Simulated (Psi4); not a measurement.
# HBr (hydrogen bromide): a chain of runs, part 1 of 2

We compute a structure relaxation (singlet HBr, r2SCAN/6-31G**), then a single-point energy (doublet HBr+, U-r2SCAN/6-31G**), then a structure relaxation (doublet HBr+, U-r2SCAN/6-31G**), then the energy (singlet HBr, r2SCAN/6-31G**) of BrH. 

Program for the calculation: Psi4 1.11.

**What was measured.**

From NIST CCCBDB, for the gas: dipole moment 0.83 D.

Huber and Herzberg, Constants of Diatomic Molecules quotes, for the gas: bond length 1.41444 Å.

The runs below are set against these values where they give the same quantity.

### Step 1. Starting point

The species is HBr (2 atoms), meant as a singlet with charge 0. SMILES: `Br`. All atoms were displaced at random from a relaxed shape. The run starts from this shape.

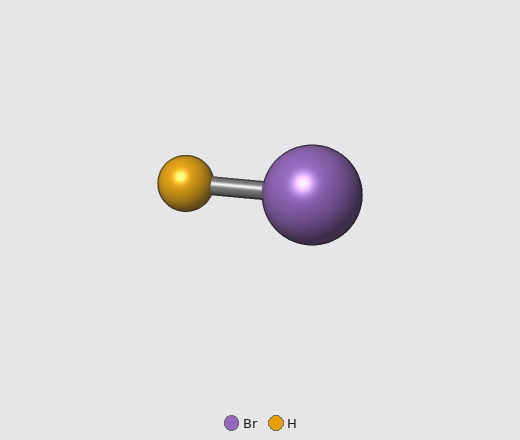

Viewed from a chosen angle; bromine purple, hydrogen amber.

### Step 2. A geometry optimisation at r2SCAN/6-31G(d,p) (density fitting with def2-universal-jkfit, Cartesian functions) (run 1)

Input file job.in:

```
memory 1600 MB

molecule geom {
  Br    -0.576876     0.163017    -0.293305
  H      0.615756    -0.186313     0.248780
  units angstrom
  symmetry c1
}

set {
  basis 6-31G**
  df_basis_scf def2-universal-jkfit
}

E = opt('r2scan')
```

Run with:

```
$ psi4 -i job.in -o job.out -n 1
```

job.out:

```text
Psi4 1.11 release

gradient() will perform analytic gradient computation.

   => Loading Basis Set <=

    Name: 6-31G**
    Role: ORBITAL
    Keyword: BASIS

         ---------------------------------------------------------
                                   SCF
                              RKS Reference
                        1 Threads,   1525 MiB Core
         ---------------------------------------------------------

  ==> Geometry <==

    Molecular point group: c1
    Full point group: C_inf_v

    Geometry (in Angstrom), charge = 0, multiplicity = 1:

       Center              X                  Y                   Z               Mass
    ------------   -----------------  -----------------  -----------------  -----------------
         BR           0.000000000000    -0.000000000000    -0.017096196143    78.918337600000
         H           -0.000000000000     0.000000000000     1.338727790792     1.007825032230

  Running in c1 symmetry.

  Rotational constants: A = ************  B =      9.21543  C =      9.21543 [cm^-1]
  Rotational constants: A = ************  B = 276271.74201  C = 276271.74201 [MHz]
  Nuclear repulsion =   13.660476988105165

  Charge       = 0
  Multiplicity = 1
  Electrons    = 36
  Nalpha       = 18
  Nbeta        = 18

  ==> Algorithm <==

  SCF Algorithm Type is DF.
  DIIS enabled.
  MOM disabled.
  Fractional occupation disabled.
  Guess Type is SAD.
  Energy threshold   = 1.00e-08
  Density threshold  = 1.00e-08
  Integral threshold = 1.00e-12

  ==> Primary Basis <==

  Basis Set: 6-31G**
    Blend: 6-31G**
    Number of shells: 15
    Number of basis functions: 40
    Number of Cartesian functions: 40
    Spherical Harmonics?: false
    Max angular momentum: 2

  ==> DFT Potential <==

   => LibXC <=

    Version 7.1.2

   => Composite Functional: R2SCAN <=

    r2SCAN Meta-GGA XC Functional  (0.1021/acs.jpclett.0c02405)

    Deriv               =              1
    GGA                 =           TRUE
    Meta                =           TRUE

    Exchange Hybrid     =          FALSE
    MP2 Hybrid          =          FALSE

   => Exchange Functionals <=

    1.0000   XC_MGGA_X_R2SCAN

   => Correlation Functionals <=

    1.0000   XC_MGGA_C_R2SCAN

   => LibXC Density Thresholds  <==

    XC_MGGA_C_R2SCAN:  1.00E-15
    XC_MGGA_X_R2SCAN:  1.00E-11

   => Molecular Quadrature <=

    Radial Scheme          =       TREUTLER
    Pruning Scheme         =           NONE
    Nuclear Scheme         =       TREUTLER

    Blocking Scheme        =         OCTREE
    BS radius alpha        =              1
    Pruning alpha          =              1
    Radial Points          =             75
    Spherical Points       =            302
    Total Points           =          42441
    Total Blocks           =            375
    Max Points             =            256
    Max Functions          =             40
    Weights Tolerance      =       1.00E-15

   => Loading Basis Set <=

    Name: DEF2-UNIVERSAL-JKFIT
    Role: JKFIT
    Keyword: DF_BASIS_SCF

  ==> Integral Setup <==

  DFHelper Memory: AOs need 0.007 GiB; user supplied 1.017 GiB.
  SCF_SUBTYPE=INCORE selected. In-core MEM_DF algorithm will be used.
  Using in-core AOs.

  ==> MemDFJK: Density-Fitted J/K Matrices <==

    J tasked:                   Yes
    K tasked:                    No
    wK tasked:                   No
    Memory [MiB]:              1041
    Algorithm:                 Core
    Schwarz Cutoff:           1E-12
    Mask sparsity (%):       0.0000
    Fitting Condition:        1E-10

   => Auxiliary Basis Set <=

  Basis Set: DEF2-UNIVERSAL-JKFIT
    Blend: DEF2-UNIVERSAL-JKFIT
    Number of shells: 66
    Number of basis functions: 391
    Number of Cartesian functions: 391
    Spherical Harmonics?: false
    Max angular momentum: 5

  Cached 100.0% of DFT collocation blocks in 0.101 [GiB].

  Minimum eigenvalue in the overlap matrix is 7.2568683636E-04.
  Reciprocal condition number of the overlap matrix is 1.4123111927E-04.
    Using symmetric orthogonalization.

  ==> Pre-Iterations <==

  SCF Guess: Superposition of Atomic Densities via on-the-fly atomic UHF (no occupation information).

   -------------------------
    Irrep   Nso     Nmo
   -------------------------
     A         40      40
   -------------------------
    Total      40      40
   -------------------------

  ==> Iterations <==

                           Total Energy        Delta E     RMS |[F,P]|

   @DF-RKS iter SAD: -2572.98872710013939   -2.57299e+03   0.00000e+00
   @DF-RKS iter   1: -2574.07825785787236   -1.08953e+00   4.19757e-02 ADIIS/DIIS
   @DF-RKS iter   2: -2574.06001462095173    1.82432e-02   4.21827e-02 ADIIS/DIIS
   @DF-RKS iter   3: -2574.42883339764285   -3.68819e-01   1.06230e-03 ADIIS/DIIS
   @DF-RKS iter   4: -2574.42954116549890   -7.07768e-04   7.67969e-04 ADIIS/DIIS
   @DF-RKS iter   5: -2574.43013485866641   -5.93693e-04   9.62300e-05 DIIS
   @DF-RKS iter   6: -2574.43014271714264   -7.85848e-06   3.41679e-06 DIIS
   @DF-RKS iter   7: -2574.43014272763730   -1.04947e-08   5.30884e-07 DIIS
   @DF-RKS iter   8: -2574.43014272795153   -3.14230e-10   1.58149e-08 DIIS
   @DF-RKS iter   9: -2574.43014272795335   -1.81899e-12   5.29725e-10 DIIS
  Energy and wave function converged.

  ==> Post-Iterations <==

   Electrons on quadrature grid:
      Ntotal   =   35.9999984069 ; deviation = -1.593e-06

    Orbital Energies [Eh]
    ---------------------

    Doubly Occupied:

[... 18 lines left out ...]
    Final Occupation by Irrep:
[... 9 lines left out ...]
    Nuclear Repulsion Energy =             13.6604769881051649
[... 1 line left out ...]
    Two-Electron Energy =                1112.5949146831756025
[... 1 line left out ...]
    Empirical Dispersion Energy =           0.0000000000000000
[... 1 line left out ...]
    Total Energy =                      -2574.4301427279533527
[... 15 lines left out ...]
 Dipole Y            :         -0.0000000            0.0000000           -0.0000000
[... 71 lines left out ...]
    Weights Tolerance      =       1.00E-15
[... 35 lines left out ...]
	Measures of convergence in internal coordinates in au.
[... 6 lines left out ...]
	  Convergence Criteria     1.00e-06 *    3.00e-04 *             o    1.20e-03 *             o~
[... 111 lines left out ...]
                           Total Energy        Delta E     RMS |[F,P]|
[... 2 lines left out ...]
   @DF-RKS iter   1: -2574.43180696784293   -2.54440e-02   6.68177e-04 ADIIS/DIIS
[... 1 line left out ...]
   @DF-RKS iter   3: -2574.43227191633150   -4.59607e-04   6.08798e-05 DIIS
[... 1 line left out ...]
   @DF-RKS iter   5: -2574.43227580008033   -1.07795e-07   1.63225e-06 DIIS
[... 1 line left out ...]
   @DF-RKS iter   7: -2574.43227580092571   -5.72982e-11   2.03477e-08 DIIS
[... 1 line left out ...]
  Energy and wave function converged.
[... 12 lines left out ...]
  @DF-RKS Final Energy: -2574.43227580092480
[... 4 lines left out ...]
    One-Electron Energy =               -3607.5264939818021048
[... 1 line left out ...]
    DFT Exchange-Correlation Energy =     -91.6023549874612399
[... 1 line left out ...]
    VV10 Nonlocal Energy =                  0.0000000000000000
[... 15 lines left out ...]
 Dipole X            :         -0.0000000           -0.0000000           -0.0000000
[... 1 line left out ...]
 Dipole Z            :         -1.0262251            1.4841492            0.4579240
[... 73 lines left out ...]
	                                 ==> Convergence Check <==
[... 6 lines left out ...]
	   Step    Total Energy     Delta E     Max Force     RMS Force      Max Disp      RMS Disp
[... 62 lines left out ...]
    Weights Tolerance      =       1.00E-15
[... 21 lines left out ...]
   @DF-RKS iter   0: -2574.43608068278763   -2.57444e+03   7.23543e-04
[... 1 line left out ...]
   @DF-RKS iter   2: -2574.43238876406576   -6.43613e-08   9.33932e-05 DIIS
[... 1 line left out ...]
   @DF-RKS iter   4: -2574.43239799669391   -6.74991e-08   3.02178e-06 DIIS
[... 1 line left out ...]
   @DF-RKS iter   6: -2574.43239799863068   -1.68257e-11   3.20259e-08 DIIS
[... 1 line left out ...]
  Energy and wave function converged.
[... 12 lines left out ...]
  @DF-RKS Final Energy: -2574.43239799863022
[... 4 lines left out ...]
    One-Electron Energy =               -3607.7378486644902296
[... 1 line left out ...]
    DFT Exchange-Correlation Energy =     -91.6059619587475851
[... 1 line left out ...]
    VV10 Nonlocal Energy =                  0.0000000000000000
[... 15 lines left out ...]
 Dipole X            :          0.0000000           -0.0000000            0.0000000
[... 1 line left out ...]
 Dipole Z            :         -1.0152647            1.4718625            0.4565978
[... 73 lines left out ...]
	                                 ==> Convergence Check <==
[... 6 lines left out ...]
	   Step    Total Energy     Delta E     Max Force     RMS Force      Max Disp      RMS Disp
[... 62 lines left out ...]
    Weights Tolerance      =       1.00E-15
[... 17 lines left out ...]
  ==> Iterations <==

                           Total Energy        Delta E     RMS |[F,P]|

   @DF-RKS iter   0: -2574.43302002228120   -2.57443e+03   1.21416e-04
   @DF-RKS iter   1: -2574.43240556595174    6.14456e-04   1.56138e-05 DIIS
   @DF-RKS iter   2: -2574.43240556857654   -2.62480e-09   1.55239e-05 DIIS
   @DF-RKS iter   3: -2574.43240582157023   -2.52994e-07   1.36147e-06 DIIS
   @DF-RKS iter   4: -2574.43240582342241   -1.85219e-09   5.04603e-07 DIIS
   @DF-RKS iter   5: -2574.43240582347835   -5.59339e-11   3.65538e-08 DIIS
   @DF-RKS iter   6: -2574.43240582347607    2.27374e-12   5.21928e-09 DIIS
  Energy and wave function converged.

  ==> Post-Iterations <==

   Electrons on quadrature grid:
      Ntotal   =   35.9999985050 ; deviation = -1.495e-06

    Orbital Energies [Eh]
    ---------------------

    Doubly Occupied:

       1A   -482.235937     2A    -62.329885     3A    -56.115009
       4A    -56.111373     5A    -56.111373     6A     -8.655920
       7A     -6.462696     8A     -6.448462     9A     -6.448462
      10A     -2.539305    11A     -2.535124    12A     -2.535124
      13A     -2.524727    14A     -2.524726    15A     -0.760821
      16A     -0.424519    17A     -0.282562    18A     -0.282562

    Virtual:

      19A     -0.020509    20A      0.198136    21A      0.302643
      22A      0.335563    23A      0.335563    24A      0.527948
      25A      0.527948    26A      0.573416    27A      0.573416
      28A      0.652271    29A      0.998109    30A      1.791413
      31A      2.073140    32A      2.073140    33A      2.672698
      34A      4.729693    35A      4.729695    36A      4.755347
      37A      4.755347    38A      4.893331    39A      6.319997
      40A     90.541528

    Final Occupation by Irrep:
              A
    DOCC [    18 ]
    NA   [    18 ]
    NB   [    18 ]

  @DF-RKS Final Energy: -2574.43240582347607

   => Energetics <=

    Nuclear Repulsion Energy =             13.0029854822499384
    One-Electron Energy =               -3607.7732341390810689
    Two-Electron Energy =                1111.9444092247047138
    DFT Exchange-Correlation Energy =     -91.6065663913496593
    Empirical Dispersion Energy =           0.0000000000000000
    VV10 Nonlocal Energy =                  0.0000000000000000
    Total Energy =                      -2574.4324058234760741

Computation Completed

Properties will be evaluated at   0.000000,   0.000000,   0.000000 [a0]

Properties computed using the SCF density matrix

 Multipole Moments:

 ------------------------------------------------------------------------------------
     Multipole            Electronic (a.u.)      Nuclear  (a.u.)        Total (a.u.)
 ------------------------------------------------------------------------------------

 L = 1.  Multiply by 2.5417464519 to convert [e a0] to [Debye]
 Dipole X            :         -0.0000000           -0.0000000           -0.0000000
 Dipole Y            :          0.0000000            0.0000000            0.0000000
 Dipole Z            :         -1.0134449            1.4698234            0.4563785
 Magnitude           :                                                    0.4563785

 ------------------------------------------------------------------------------------

	total time  =          2 seconds =       0.03 minutes

         ------------------------------------------------------------
                                   SCF GRAD
         ------------------------------------------------------------

  ==> Geometry <==

    Molecular point group: c1
    Full point group: C_inf_v

    Geometry (in Angstrom), charge = 0, multiplicity = 1:

       Center              X                  Y                   Z               Mass
    ------------   -----------------  -----------------  -----------------  -----------------
         BR           0.000000000000    -0.000000000000    -0.017960659444    78.918337600000
         H           -0.000000000000     0.000000000000     1.406420102861     1.007825032230

  Nuclear repulsion =   13.002985482249938

   => Molecular Quadrature <=

    Radial Scheme          =       TREUTLER
    Pruning Scheme         =           NONE
    Nuclear Scheme         =       TREUTLER

    Blocking Scheme        =         OCTREE
    BS radius alpha        =              1
    Pruning alpha          =              1
    Radial Points          =             75
    Spherical Points       =            302
    Total Points           =          42447
    Total Blocks           =            379
    Max Points             =            255
    Max Functions          =             40
    Weights Tolerance      =       1.00E-15

  -Total Gradient:
     Atom            X                  Y                   Z
    ------   -----------------  -----------------  -----------------
       1       -0.000000000003    -0.000000000001     0.001229385410
       2       -0.000000000000     0.000000000000     0.001609948589

	total time  =          0 seconds =       0.00 minutes

    			-----------------------------------------

    			 OPTKING 3.0: for geometry optimizations

    			        with contributions from

    			-----------------------------------------

	                            ===> Fragment 1 <==

	 Z (Atomic Numbers)          Masses                          Geom
	      35.000000            78.918338          0.00000000 -0.00000000 -0.03394073
	       1.000000             1.007825         -0.00000000  0.00000000  2.65774881

	 - Coordinate -           - BOHR/RAD -       - ANG/DEG -
	 R(1,2)           =         2.691690           1.424381

	        --- Internal Coordinate Step in ANG or DEG, aJ/ANG or AJ/DEG ---
	-------------------------------------------------------------------------------
	           Coordinate      Previous         Force          Change          New
	           ----------      --------        ------          ------        ------
	               R(1,2)       1.42438       -0.00157       -0.00032       1.42406
	-------------------------------------------------------------------------------

	                                 ==> Convergence Check <==

	Measures of convergence in internal coordinates in au.

	Criteria marked as inactive (o), active & met (*), and active & unmet ( ).

	----------------------------------------------------------------------------------------------
	   Step    Total Energy     Delta E     Max Force     RMS Force      Max Disp      RMS Disp
	----------------------------------------------------------------------------------------------
	  Convergence Criteria     1.00e-06 *    3.00e-04 *             o    1.20e-03 *             o
	----------------------------------------------------------------------------------------------
	     4   -2574.43240582   -7.82e-06      1.90e-04 *    1.90e-04 o    6.10e-04 *    6.10e-04 o  ~
	----------------------------------------------------------------------------------------------

Next Geometry in Ang
	Fragment 1 (Ang)

	   Br   0.0000000000  -0.0000000000  -0.0177992839
	    H  -0.0000000000   0.0000000000   1.4062587273

    Final optimized geometry and variables:
    Molecular point group: c1
    Full point group: C_inf_v

    Geometry (in Angstrom), charge = 0, multiplicity = 1:

    BR           0.000000000000    -0.000000000000    -0.017960659444
    H           -0.000000000000     0.000000000000     1.406420102861

    Psi4 run time: 0:00:08.94

[set-up sections that repeat, and orbital energies of the middle runs, are left out above]
```

On the terminal:

```text
Optimizer: Optimization complete!
```

It took 11 s on 1 thread of AMD EPYC 7B13 (Zen 3), shared host; peak memory 0.33 GiB.

Step by step:

```csv
step,energy from the first frame kept (eV),largest force (eV/Å)
0,0.0000,2.1384
1,-0.0580,0.4229
2,-0.0614,0.1327
3,-0.0616,0.0828
```

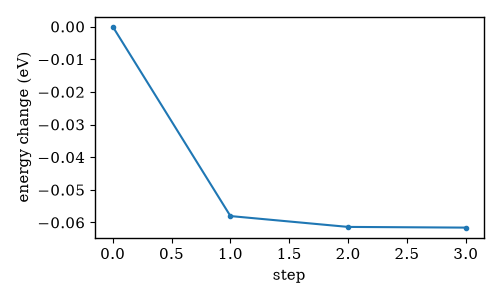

Energy along the run.

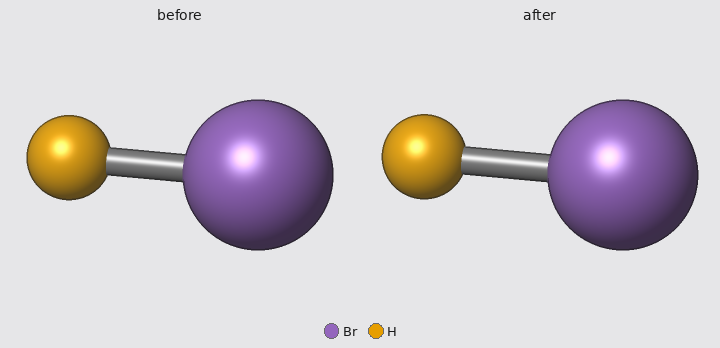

Before and after, at one scale.

After the run. Bond lengths: Br1–H2 1.424 Å.

### Step 3. The doublet cation: the energy at U-r2SCAN/6-31G(d,p) (density fitting with def2-universal-jkfit, Cartesian functions) (run 2)

Input file input.in:

```
memory 1.6 GB

molecule geom {
  1 2
  Br
  H 1 1.424381
  units angstrom
}

set {
  reference uks
  df_basis_scf def2-universal-jkfit
}

energy("r2scan/6-31G**")
print_variables()
```

Run with:

```
$ psi4 -n 1 input.in input.out
```

input.out, shortened:

```text
[...]
  Running in c2v symmetry.
[...]
  Nuclear repulsion =   13.002983312365165
[...]
  Multiplicity = 2
[...]
  Nalpha       = 18
  Nbeta        = 17
[...]
    Number of basis functions: 40
[...]
   @DF-UKS iter   1: -2573.75129574061884   -8.05333e-01   6.54664e-02 DIIS/ADIIS
[...]
   @DF-UKS iter   8: -2574.00013044162597   -1.26588e-08   6.71930e-07 DIIS
[...]
   @S^2 Observed:                7.534434687E-01
[...]
    Orbital Energies [Eh]
    ---------------------
    Alpha Occupied:
       1A1  -482.633173     2A1   -62.723959     1B1   -56.512227
       3A1   -56.507572     1B2   -56.503677     4A1    -9.050001
       2B1    -6.859190     5A1    -6.849297     2B2    -6.834328
       6A1    -2.937725     3B1    -2.936339     1A2    -2.925423
       3B2    -2.917663     7A1    -2.915951     8A1    -1.141172
       9A1    -0.760587     4B1    -0.682145     4B2    -0.623463
    Alpha Virtual:
      10A1    -0.317143    11A1    -0.065863    12A1     0.045726
       5B1     0.060522     5B2     0.081455     6B1     0.144308
       6B2     0.185751    13A1     0.189324     2A2     0.189967
[...]
  @DF-UKS Final Energy: -2574.00013044162597
   => Energetics <=
    Nuclear Repulsion Energy =             13.0029833123651652
    One-Electron Energy =               -3593.9497010420964216
    Two-Electron Energy =                1098.2483424505576295
    DFT Exchange-Correlation Energy =     -91.3017551624525225
    Empirical Dispersion Energy =           0.0000000000000000
    VV10 Nonlocal Energy =                  0.0000000000000000
    Total Energy =                      -2574.0001304416259700
  UHF NO Occupations:
  HONO-2 :    8 A1 1.9997454
  HONO-1 :    9 A1 1.9985779
[...]
 Multipole Moments:
 ------------------------------------------------------------------------------------
     Multipole            Electronic (a.u.)      Nuclear  (a.u.)        Total (a.u.)
 ------------------------------------------------------------------------------------
 L = 1.  Multiply by 2.5417464519 to convert [e a0] to [Debye]
 Dipole X            :          0.0000000            0.0000000            0.0000000
 Dipole Y            :          0.0000000            0.0000000            0.0000000
 Dipole Z            :         -0.8136846            1.4698236            0.6561390
 Magnitude           :                                                    0.6561390
[...]
```

Run time: 4.2 s. Hardware: 1 thread of AMD EPYC 7B13 (Zen 3), shared host; peak memory 0.31 GiB.

(Continued in part 2 of 2.)
